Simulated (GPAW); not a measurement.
Consider Ti2O (P-3m1).

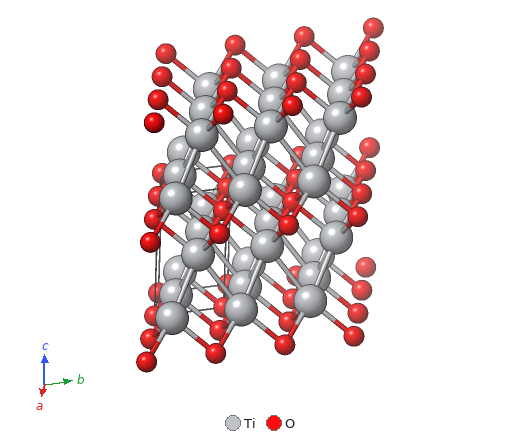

The structure (titanium light grey, oxygen red). Bonds to atoms that aren't drawn are left out. 3×3×2 cells are drawn. Some periodic images of atoms are drawn too.

```
Ti O
1.0
     2.91940    0.00000    0.00000
    -1.45970    2.52827    0.00000
     0.00000    0.00000    4.71300
Ti O
2 1
Direct
  0.33333 0.66667 0.72126
  0.66667 0.33333 0.27874
  0.00000 0.00000 0.00000
```

Absorber: atom 1, with 3 O at 2.14 Å (pyramidal, site symmetry 3m). Method: GPAW, LDA, excited-electron core hole (neutral cell), 12-atom cell with 5.5 Å between holes, 4×4×4 k points, dipole transitions, Gaussian full width 0.94 eV up to 4 eV, rising linearly to 3.5 eV at 25 eV.

**Question.** Predict the near-edge structure at the Ti K edge.

Main maxima up to 30 eV above the zero (height): 7.1 eV (0.96) and 13.5 eV (1.98). A K edge sees empty p states. The first eV above the zero hold little dipole weight, as the lowest empty bands are of d character; the main edge, of 4p character, rises through 0.6 near 9 eV above the zero. The total-energy difference is 4969.86 eV. One term is added: -22.68 eV, since the hole is spin-paired here and a spin-polarised one costs that much less in the free atom (computed apart). The photon energy is then 4947.18 eV. The tabulated edge of the element is 4966 eV. The functional leaves an error in such absolute values: in the free atom LDA prices this hole 13.2 eV below PBE (computed apart), and PBE is itself good to a few eV.

The Ti K spectrum (energy from the lowest empty level; intensity scaled to a mean of 1 over the first 20 eV; polarised curves are means over the symmetry-equivalent atoms):

```tsv
E (eV)	isotropic	ε ⊥ c	ε ∥ c
-2.0	0.00	0.00	0.00
-0.5	0.00	0.00	0.00
1.0	0.18	0.17	0.20
2.5	0.34	0.31	0.42
4.0	0.35	0.37	0.31
5.5	0.63	0.71	0.45
7.0	0.96	1.07	0.74
8.5	0.61	0.63	0.58
10.0	0.86	0.91	0.76
11.5	1.26	1.17	1.43
13.0	1.93	1.87	2.04
14.5	1.80	1.71	1.97
16.0	1.61	1.46	1.91
17.5	1.42	1.45	1.36
19.0	1.21	1.33	0.97
20.5	1.05	1.05	1.06
22.0	0.89	0.90	0.88
23.5	0.81	0.82	0.78
25.0	0.75	0.71	0.84
26.5	0.74	0.68	0.86
28.0	0.79	0.76	0.84
29.5	0.85	0.87	0.80
31.0	0.90	0.98	0.75
```

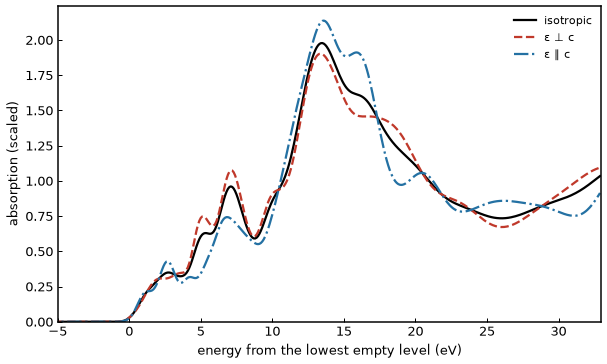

The Ti K edge.

The unit cell's mesh shows no gap over 0.35 eV. That is right for a metallic compound; for a small-gap or correlated insulator it would be the fault of the functional or of the assumed magnetic order, and the hole would be screened too well. Quadrupole 1s→3d transitions, which feed the pre-edge, are not in the dipole spectrum. The holes are only 5.5 Å apart, so the shape is probably not converged with cell size; no larger cell was run here. The mesh is coarse (0.35 Å⁻¹ between points), so small maxima may be mesh ripples. The structure is a published determination, not relaxed.

Wall times of the underlying runs (GPAW, LDA, Ti2O, cutoff 500 eV), all on 2 MPI ranks of Arm Neoverse V1, shared host:

| run | atoms | k-mesh | spectrum's k-mesh | empty bands | core hole | wall time |
| --- | --- | --- | --- | --- | --- | --- |
| SCF | 3 | 10×10×5 | – | – | – | 33 s |
| core-level spectrum | 12 | 4×4×4 | 4×4×4 | 126 | XCH | 6.4 min |

[Banner, clock and machine lines of the logs are left out without a mark of their own.]

[Logs are printed without paths, hosts, clocks, repeated set-up lines and the standing remarks that a program may print on its own settings, such as how far it seeks lower states.]

[Hosts, paths, dates, database ids (printed as entryN), source tags and the programs' standing remarks are cut or masked in the printed files.]

[Lists of maxima count a maximum above −3 eV only where it reaches 4 % of the highest in the window and stands out from its surroundings by 2 % of it (1.5 % where it reaches 55 %); shoulders and weaker maxima are passed over, and of the rest the first, up to two pre-edge ones and the few strongest are named.]
